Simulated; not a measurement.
## Run report: CH2NSi, geometry relaxation

System: CH2NSi, multiplicity 2.
Method: UKS PBE0-D4/def2-TZVP.

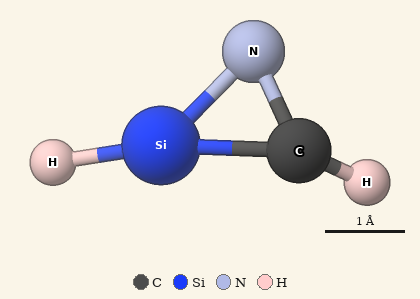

Fig. 1: The structure as given in the input (ball-and-stick view, seen on its broad side). Bond lengths as drawn: C–H 1.08 Å, C–N 1.46 Å, C–Si 1.80 Å, H–Si 1.43 Å and N–Si 1.68 Å.

Input file
```yaml
crystal:
  periodic: [false, false, false]
  atoms:
    - {symbol: C, position_ang: [0.529720, -0.775020, 0.388040]}
    - {symbol: Si, position_ang: [-0.024440, 0.766670, -0.350370]}
    - {symbol: N, position_ang: [-0.486110, -0.823320, -0.660840]}
    - {symbol: H, position_ang: [0.355390, -1.275850, 1.332990]}
    - {symbol: H, position_ang: [-0.374550, 2.107530, -0.709820]}
basis:
  gaussian: {orbitals: def2-TZVP}
magnetization: {spin_polarized: true, initial_magnetization: 1}
hamiltonian: {xc: pbe0, dispersion: d4}
relax: {f_tol: 0.005, max_steps: 200}
```

Hardware: 2 threads of AMD EPYC, 23 GiB of memory available, shared host.

Command:
```bash
dft run in.yaml --threads 2 --pin off --events-out ev --progress --plain --max-ram 4352MiB
```

What the program printed
```
Functional definition: PBE0
  name "PBE0"
  cite "Adamo & Barone, J. Chem. Phys. 110, 6158 (1999) doi:10.1063/1.478522"
  cite "Perdew, Burke & Ernzerhof, Phys. Rev. Lett. 77, 3865 (1996) doi:10.1103/PhysRevLett.77.3865"
  parent pbe
  parameter a = 0.25
  parameter kappa = 0.804
  parameter beta = 0.06672455060314922
  exchange = (1 - a)*pbe_x(kappa = kappa, mu = beta*pi^2/3) + a*exact_x
  correlation = pbe_c(beta = beta)
691 factors; their error is unknown
mean field evaluation 1: about -10415.7005 eV, gradient 4.6e1 eV
mean field evaluation 2: about -10314.4602 eV, gradient 1.2e2 eV
mean field evaluation 4: about -10425.7116 eV, gradient 1.4e1 eV
mean field evaluation 8: about -10426.6204 eV, gradient 2.4e-1 eV
mean field evaluation 16: about -10426.6640 eV, gradient 1.6e-2 eV
mean field evaluation 32: about -10426.6640 eV, gradient 7.7e-5 eV
mean field -10426.66399082 eV, -383.1728342159 hartree, gradient 7.7e-6 eV, S^2 0.759732; 2 other end points of the search recorded, 0 dependent functions left out
the calculation of the forces begins
reference -10426.66401665 eV, -383.1728351652 hartree; 15, 14 occupied and 96, 97 virtual orbitals, 691 factors
relax step   1: F+E_penalty+E_count = -10426.73753952 eV  Δ(F+E_penalty+E_count) = +0.000e0 eV  max|allowed force component| = 1.825e0 eV/Å  Δτ_max = 0.0000 Å  (77 SCF iters, accepted)
these checks for a lower state are left out or cut short: starts, cluster_reference, orbital_swaps, neighbouring_geometries, increment
691 factors; their error is unknown
mean field -10426.94126551 eV, -383.1830238728 hartree, gradient 1.9e-5 eV, S^2 0.799097; 0 other end points of the search recorded, 0 dependent functions left out
the calculation of the forces begins
reference -10426.94129114 eV, -383.1830248146 hartree; 15, 14 occupied and 96, 97 virtual orbitals, 691 factors
relax step   2: F+E_penalty+E_count = -10427.01478049 eV  Δ(F+E_penalty+E_count) = -2.772e-1 eV  max|allowed force component| = 2.779e0 eV/Å  Δτ_max = 0.1085 Å  (58 SCF iters, accepted)
these checks for a lower state are left out or cut short: starts, cluster_reference, orbital_swaps, neighbouring_geometries, increment
691 factors; their error is unknown
mean field -10427.80758850 eV, -383.2148606556 hartree, gradient 2.6e-5 eV, S^2 0.770612; 0 other end points of the search recorded, 0 dependent functions left out
the calculation of the forces begins
reference -10427.80761400 eV, -383.2148615927 hartree; 15, 14 occupied and 96, 97 virtual orbitals, 691 factors
relax step   3: F+E_penalty+E_count = -10427.88104299 eV  Δ(F+E_penalty+E_count) = -8.663e-1 eV  max|allowed force component| = 4.046e0 eV/Å  Δτ_max = 0.1966 Å  (53 SCF iters, accepted)
these checks for a lower state are left out or cut short: starts, cluster_reference, orbital_swaps, neighbouring_geometries, increment
691 factors; their error is unknown
mean field evaluation 64: about -10428.3021 eV, gradient 1.0e0 eV
mean field -10428.37237199 eV, -383.2356160661 hartree, gradient 7.5e-5 eV, S^2 0.757999; 0 other end points of the search recorded, 0 dependent functions left out
the calculation of the forces begins
reference -10428.37239697 eV, -383.2356169840 hartree; 15, 14 occupied and 96, 97 virtual orbitals, 691 factors
relax step   4: F+E_penalty+E_count = -10428.44574640 eV  Δ(F+E_penalty+E_count) = -5.647e-1 eV  max|allowed force component| = 2.349e0 eV/Å  Δτ_max = 0.1954 Å  (45 SCF iters, accepted)
these checks for a lower state are left out or cut short: starts, cluster_reference, orbital_swaps, neighbouring_geometries, increment
691 factors; their error is unknown
mean field -10428.40749018 eV, -383.2369066356 hartree, gradient 1.6e-5 eV, S^2 0.758301; 0 other end points of the search recorded, 0 dependent functions left out
the calculation of the forces begins
reference -10428.40751436 eV, -383.2369075243 hartree; 15, 14 occupied and 96, 97 virtual orbitals, 691 factors
relax step   5: F+E_penalty+E_count = -10428.48113495 eV  Δ(F+E_penalty+E_count) = -3.539e-2 eV  max|allowed force component| = 2.792e0 eV/Å  Δτ_max = 0.1715 Å  (48 SCF iters, accepted)
these checks for a lower state are left out or cut short: starts, cluster_reference, orbital_swaps, neighbouring_geometries, increment
691 factors; their error is unknown
mean field -10428.63760610 eV, -383.2453632397 hartree, gradient 9.5e-6 eV, S^2 0.756820; 0 other end points of the search recorded, 0 dependent functions left out
the calculation of the forces begins
reference -10428.63763083 eV, -383.2453641485 hartree; 15, 14 occupied and 96, 97 virtual orbitals, 691 factors
relax step   6: F+E_penalty+E_count = -10428.71113607 eV  Δ(F+E_penalty+E_count) = -2.300e-1 eV  max|allowed force component| = 1.023e0 eV/Å  Δτ_max = 0.0823 Å  (42 SCF iters, accepted)
these checks for a lower state are left out or cut short: starts, cluster_reference, orbital_swaps, neighbouring_geometries, increment
691 factors; their error is unknown
mean field evaluation 96: about -10428.7555 eV, gradient 1.3e-5 eV
mean field -10428.75554629 eV, -383.2496974619 hartree, gradient 1.3e-5 eV, S^2 0.755777; 0 other end points of the search recorded, 0 dependent functions left out
the calculation of the forces begins
reference -10428.75557105 eV, -383.2496983717 hartree; 15, 14 occupied and 96, 97 virtual orbitals, 691 factors
relax step   7: F+E_penalty+E_count = -10428.82937223 eV  Δ(F+E_penalty+E_count) = -1.182e-1 eV  max|allowed force component| = 3.898e-1 eV/Å  Δτ_max = 0.0763 Å  (41 SCF iters, accepted)
these checks for a lower state are left out or cut short: starts, cluster_reference, orbital_swaps, neighbouring_geometries, increment
691 factors; their error is unknown
mean field -10428.75358573 eV, -383.2496254127 hartree, gradient 7.8e-5 eV, S^2 0.756408; 0 other end points of the search recorded, 0 dependent functions left out
the calculation of the forces begins
reference -10428.75361050 eV, -383.2496263228 hartree; 15, 14 occupied and 96, 97 virtual orbitals, 691 factors
relax step   8: F+E_penalty+E_count = -10428.82745766 eV  Δ(F+E_penalty+E_count) = +1.915e-3 eV  max|allowed force component| = 6.646e-1 eV/Å  Δτ_max = 0.0729 Å  (39 SCF iters, rejected (line search))
these checks for a lower state are left out or cut short: starts, cluster_reference, orbital_swaps, neighbouring_geometries, increment
691 factors; their error is unknown
mean field -10428.76922738 eV, -383.2502002325 hartree, gradient 9.3e-6 eV, S^2 0.756099; 0 other end points of the search recorded, 0 dependent functions left out
the calculation of the forces begins
reference -10428.76925209 eV, -383.2502011407 hartree; 15, 14 occupied and 96, 97 virtual orbitals, 691 factors
relax step   9: F+E_penalty+E_count = -10428.84305823 eV  Δ(F+E_penalty+E_count) = -1.369e-2 eV  max|allowed force component| = 4.181e-2 eV/Å  Δτ_max = 0.0356 Å  (41 SCF iters, accepted)
these checks for a lower state are left out or cut short: starts, cluster_reference, orbital_swaps, neighbouring_geometries, increment
691 factors; their error is unknown
mean field -10428.77002578 eV, -383.2502295731 hartree, gradient 2.3e-5 eV, S^2 0.756292; 0 other end points of the search recorded, 0 dependent functions left out
the calculation of the forces begins
reference -10428.77005050 eV, -383.2502304818 hartree; 15, 14 occupied and 96, 97 virtual orbitals, 691 factors
relax step  10: F+E_penalty+E_count = -10428.84385957 eV  Δ(F+E_penalty+E_count) = -8.013e-4 eV  max|allowed force component| = 4.838e-2 eV/Å  Δτ_max = 0.0169 Å  (41 SCF iters, accepted)
these checks for a lower state are left out or cut short: starts, cluster_reference, orbital_swaps, neighbouring_geometries, increment
691 factors; their error is unknown
mean field -10428.77011393 eV, -383.2502328127 hartree, gradient 1.2e-5 eV, S^2 0.756293; 0 other end points of the search recorded, 0 dependent functions left out
the calculation of the forces begins
reference -10428.77013864 eV, -383.2502337207 hartree; 15, 14 occupied and 96, 97 virtual orbitals, 691 factors
relax step  11: F+E_penalty+E_count = -10428.84395767 eV  Δ(F+E_penalty+E_count) = -9.810e-5 eV  max|allowed force component| = 1.155e-2 eV/Å  Δτ_max = 0.0028 Å  (41 SCF iters, accepted)
these checks for a lower state are left out or cut short: starts, cluster_reference, orbital_swaps, neighbouring_geometries, increment
691 factors; their error is unknown
mean field evaluation 128: about -10428.7701 eV, gradient 2.0e-5 eV
mean field -10428.77012425 eV, -383.2502331918 hartree, gradient 1.8e-5 eV, S^2 0.756290; 0 other end points of the search recorded, 0 dependent functions left out
the calculation of the forces begins
reference -10428.77014895 eV, -383.2502340997 hartree; 15, 14 occupied and 96, 97 virtual orbitals, 691 factors
relax step  12: F+E_penalty+E_count = -10428.84397046 eV  Δ(F+E_penalty+E_count) = -1.279e-5 eV  max|allowed force component| = 4.693e-3 eV/Å  Δτ_max = 0.0008 Å  (30 SCF iters, accepted)
```

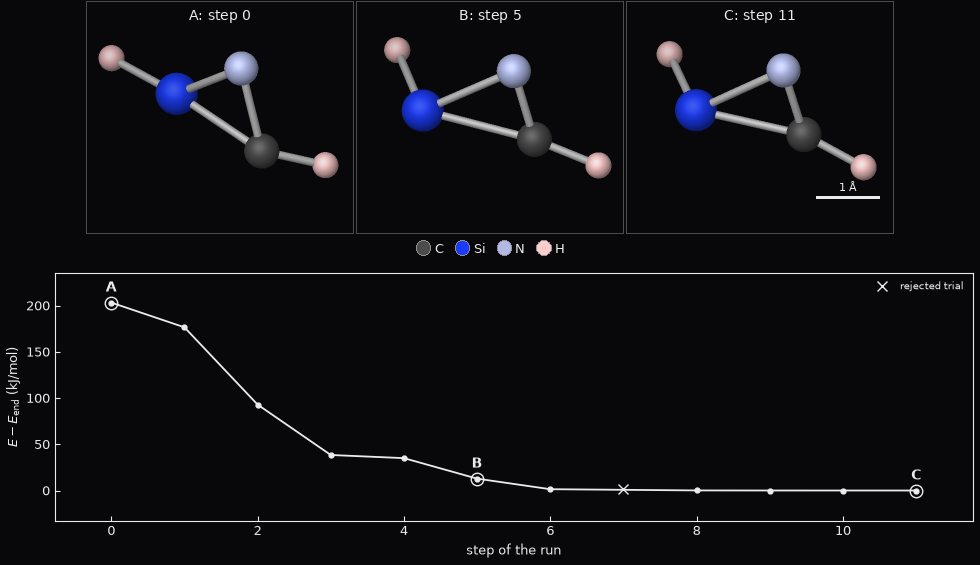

Fig. 2: Frames of the relaxation (ball-and-stick view, seen at a tilt) above the curves, on which the letters mark them (the first geometry is step 0 here and step 1 in the log).

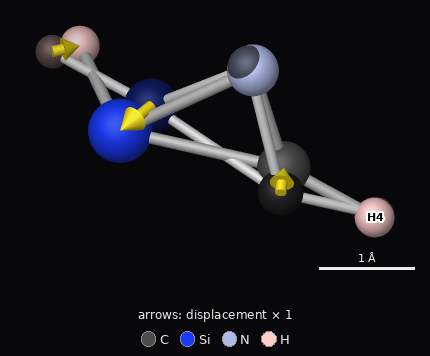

Fig. 3: Start (faint) and end (solid) with the displacements as yellow arrows, at true length (ball-and-stick view, seen at a tilt). The two geometries are laid on each other by the best rigid fit. Over 11 geometry steps the energy falls by 203.2 kJ/mol. Largest force component: 1.8 eV/Å at the start, 0.0047 eV/Å at the end. The line search rejected the trial step at point 7 (counted from 0) and went back. Si2 moves most after the best rigid fit: 0.50 Å. Largest moves by element: Si 0.50 Å, C 0.33 Å, H 0.30 Å, N 0.07 Å. Among the contacts that change: C1–N3 1.461 → 1.274 Å, Si2–N3 1.685 → 1.807 Å, Si2–H5 1.432 → 1.501 Å, C1–Si2 1.797 → 1.788 Å. Among the angles that change: C1–Si2–H5 169.1° → 121.1°, N3–Si2–H5 140.4° → 113.8°, Si2–C1–H4 134.9° → 159.9°. (Atoms are counted from 1 in the order of the input.)

```
691 factors; their error is unknown
mean field -10428.77012425 eV, -383.2502331918 hartree, gradient 1.8e-5 eV, S^2 0.756290; 1 other end points of the search recorded, 0 dependent functions left out
the calculation of the forces begins
reference -10428.77014895 eV, -383.2502340997 hartree; 15, 14 occupied and 96, 97 virtual orbitals, 691 factors
Total energy: -10428.84399517 eV, -383.2529478982 hartree
Atom 0 at     0.230052    -0.634076     0.446649 Å, force     0.003061     0.002080     0.002098 eV/Å
Atom 1 at     0.386056     0.776719    -0.640474 Å, force    -0.004693    -0.003690    -0.001535 eV/Å
Atom 2 at    -0.467937    -0.815488    -0.603170 Å, force     0.002367     0.003622    -0.000854 eV/Å
Atom 3 at     0.382046    -1.285445     1.308622 Å, force    -0.001688    -0.002088     0.000126 eV/Å
Atom 4 at    -0.530207     1.958301    -0.511628 Å, force     0.000953     0.000076     0.000165 eV/Å
Dipole moment:     0.211079     0.194036     0.207401 e Å
```

Trajectory as extended XYZ (Å, eV, eV/Å), 12 frames, from step=1 to step=12
```
5
Properties=species:S:1:pos:R:3:forces:R:3 step=1 energy=-10426.73754
C     0.5297   -0.7750    0.3880   -1.0709   0.2710  -0.7794
Si   -0.0244    0.7667   -0.3504    0.6940  -1.8246   0.0846
N    -0.4861   -0.8233   -0.6608    0.8330   1.0865   0.8034
H     0.3554   -1.2758    1.3330    0.1306  -0.2906   0.2002
H    -0.3745    2.1075   -0.7098   -0.5868   0.7577  -0.3088
5
Properties=species:S:1:pos:R:3:forces:R:3 step=2 energy=-10427.01478
C     0.5165   -0.7898    0.3927   -2.7786   0.3731  -1.0857
Si    0.0743    0.7650   -0.3953    1.9291   0.7424  -1.0810
N    -0.4928   -0.7920   -0.6382    1.5289  -0.5021   2.1136
H     0.3414   -1.2934    1.3427    0.2352  -0.6911  -0.2122
H    -0.4394    2.1102   -0.7018   -0.9146   0.0778   0.2653
5
Properties=species:S:1:pos:R:3:forces:R:3 step=3 energy=-10427.88104
C     0.4840   -0.7693    0.4174   -4.0456   1.2013  -1.7026
Si    0.2376    0.7868   -0.5027    1.9404   0.9378  -0.9882
N    -0.4971   -0.7468   -0.5683    1.9515  -1.3228   2.4621
H     0.3110   -1.3491    1.3293    0.5913  -0.5017  -0.3380
H    -0.5355    2.0784   -0.6757   -0.4377  -0.3145   0.5666
5
Properties=species:S:1:pos:R:3:forces:R:3 step=4 energy=-10428.44575
C     0.3916   -0.7282    0.4255    0.2028   0.9151   1.8706
Si    0.3833    0.8136   -0.6300    0.0769   0.1117   0.3494
N    -0.4583   -0.7519   -0.4726   -1.8206  -0.2573  -2.3491
H     0.2925   -1.3937    1.3043    0.9508   0.2068  -0.1067
H    -0.6091    2.0602   -0.6271    0.5901  -0.9763   0.2357
5
Properties=species:S:1:pos:R:3:forces:R:3 step=5 energy=-10428.48113
C     0.3488   -0.6606    0.4632   -2.2213   0.7934  -2.7921
Si    0.4659    0.7932   -0.7377   -1.2927  -0.7625   1.6084
N    -0.4798   -0.7532   -0.5688    1.9199   0.3362   1.7456
H     0.2852   -1.3330    1.3366    0.5568   0.3231  -0.2444
H    -0.6202    1.9536   -0.4933    1.0374  -0.6903  -0.3175
5
Properties=species:S:1:pos:R:3:forces:R:3 step=6 energy=-10428.71114
C     0.3033   -0.6627    0.4680   -0.7482   0.6718  -0.9615
Si    0.4133    0.8024   -0.6801   -0.4927  -0.4660   1.0229
N    -0.4651   -0.7690   -0.5525    0.3064  -0.0247   0.2190
H     0.3354   -1.3680    1.3191    0.3625   0.4146  -0.2356
H    -0.5869    1.9972   -0.5546    0.5720  -0.5957  -0.0449
5
Properties=species:S:1:pos:R:3:forces:R:3 step=7 energy=-10428.82937
C     0.2382   -0.6261    0.4605   -0.2440  -0.3898  -0.0045
Si    0.3970    0.7943   -0.6076    0.1181  -0.1422  -0.2218
N    -0.4848   -0.7857   -0.5772    0.2003   0.1216   0.0318
H     0.3901   -1.3268    1.2854    0.0644   0.1763   0.0758
H    -0.5406    1.9443   -0.5611   -0.1387   0.2341   0.1188
5
Properties=species:S:1:pos:R:3:forces:R:3 step=8 energy=-10428.82746 accepted=F
C     0.2097   -0.6493    0.4459    0.4110   0.6646  -0.0697
Si    0.3677    0.7686   -0.6487    0.2266   0.0667   0.2240
N    -0.4548   -0.8229   -0.6211   -0.4264  -0.4644  -0.1325
H     0.3944   -1.2666    1.3210   -0.1407  -0.2363   0.0120
H    -0.5169    1.9702   -0.4972   -0.0704  -0.0306  -0.0338
5
Properties=species:S:1:pos:R:3:forces:R:3 step=9 energy=-10428.84306
C     0.2288   -0.6353    0.4521    0.0145  -0.0008  -0.0210
Si    0.3908    0.7817   -0.6309    0.0033  -0.0139   0.0024
N    -0.4725   -0.8044   -0.5964   -0.0050  -0.0360  -0.0105
H     0.3880   -1.2998    1.3038   -0.0155   0.0418   0.0004
H    -0.5350    1.9579   -0.5286    0.0027   0.0089   0.0289
5
Properties=species:S:1:pos:R:3:forces:R:3 step=10 energy=-10428.84386
C     0.2309   -0.6363    0.4458    0.0127   0.0430   0.0243
Si    0.3851    0.7780   -0.6402    0.0032  -0.0484   0.0163
N    -0.4680   -0.8161   -0.6029   -0.0096   0.0069  -0.0225
H     0.3821   -1.2860    1.3100   -0.0004   0.0029  -0.0221
H    -0.5301    1.9604   -0.5127   -0.0058  -0.0044   0.0041
5
Properties=species:S:1:pos:R:3:forces:R:3 step=11 energy=-10428.84396
C     0.2293   -0.6342    0.4469    0.0056   0.0056  -0.0076
Si    0.3859    0.7769   -0.6400   -0.0072  -0.0116  -0.0013
N    -0.4680   -0.8160   -0.6034    0.0078   0.0112   0.0057
H     0.3827   -1.2855    1.3085   -0.0055  -0.0044   0.0023
H    -0.5300    1.9588   -0.5120   -0.0006  -0.0008   0.0009
5
Properties=species:S:1:pos:R:3:forces:R:3 step=12 energy=-10428.84397
C     0.2301   -0.6341    0.4466    0.0031   0.0021   0.0021
Si    0.3861    0.7767   -0.6405   -0.0047  -0.0037  -0.0015
N    -0.4679   -0.8155   -0.6032    0.0024   0.0036  -0.0009
H     0.3820   -1.2854    1.3086   -0.0017  -0.0021   0.0001
H    -0.5302    1.9583   -0.5116    0.0010   0.0001   0.0002
```

Key numbers

```tsv
quantity	value
outcome	converged
total energy	−10428.8440 eV
mean-field energy	−10428.7701 eV
dispersion energy	−0.0738 eV
⟨S²⟩	0.756
SCF solution under orbital rotations	stable
largest force (length of the vector) at the end	0.006 eV/Å
dipole moment	1.70 D
wall time	26 s (CPU time 48 s)
peak memory	0.28 GiB
```
